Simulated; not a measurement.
# H_Cl in KCl: formation energy and charge states

H on a Cl site (H_Cl) in KCl (Fm3̄m), in a supercell of 54 atoms. The total energies were computed with HSE06. Formation energies are given with chemical potentials of the pure elements. For Cl that is the Cl-rich limit. Other conditions shift all charge states alike, by an amount that depends on the compounds of H too. The solid line is the lowest formation energy, dotted lines continue each charge state, and the slope is the charge.

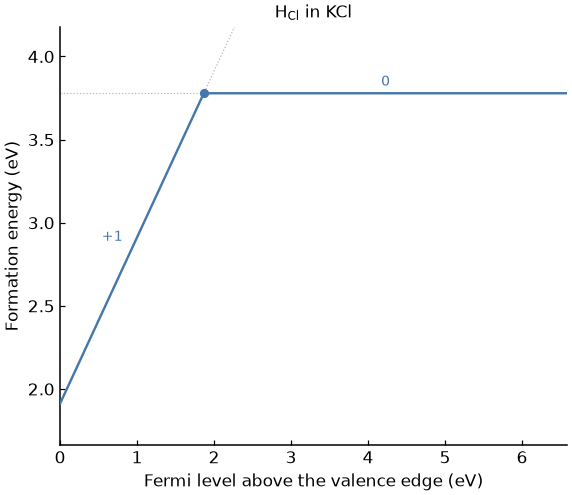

## Exercises

1. Which charge state is the lowest with the Fermi level 4.0 eV above the valence edge, and what does the defect cost there?
2. Where is the level ε(+1/0)?
3. Does it act as a donor or an acceptor when the Fermi level is in the middle of the gap?

## Answers

1. 0, at 3.78 eV.
2. 1.87 eV above the valence edge, which is 4.72 eV below the conduction edge.
3. Neither: it is neutral there.

Charge states from +1 to −1 were run. In charge state −1 carriers would sit in a band of the host, so it is left out. The corrections for finite cell size reach 0.23 eV. The gap is 6.59 eV in HSE06; for gaps this wide it too falls short as a rule. H is taken from the pure element. If one of its compounds is more stable under these conditions, the defect costs more, by the same amount in every charge state.

Measured cost of this study's runs, whether or not they are used above, all on 8 threads of Arm Neoverse V2, shared host:

| run | level | formula | atoms | charge | k-mesh | cutoff | wall time |
| --- | --- | --- | --- | --- | --- | --- | --- |
| relaxation of atoms, from a saved state | HSE06, spin-polarised | K27HCl26 | 54 | -1 | 1×1×1 | 420 eV | 4.2 min |
| relaxation of atoms, from a saved state | HSE06 | K27HCl26 | 54 | 0 | 1×1×1 | 420 eV | 1.8 min |
| relaxation of atoms, from a saved state | HSE06, spin-polarised | K27HCl26 | 54 | +1 | 1×1×1 | 420 eV | 3.9 min |
| SCF and fields at the nuclei, from a saved state | HSE06, spin-polarised | K27HCl26 | 54 | -1 | 1×1×1 | 420 eV | 6.6 min |
| SCF, from a saved state | HSE06 | K27HCl26 | 54 | 0 | 1×1×1 | 420 eV | 3 min |
| SCF and fields at the nuclei, from a saved state | HSE06, spin-polarised | K27HCl26 | 54 | +1 | 1×1×1 | 420 eV | 6.8 min |
| SCF and bands | HSE06 | KCl | 2 | 0 | 3×3×3 | 420 eV | 2.2 min |
| place-levels (post-processing) | HSE06 | K27HCl26 | 54 | 0 | – | – | 0.17 s |

Each time is that of one step. Some steps read the files of earlier runs, which need not all be listed here.
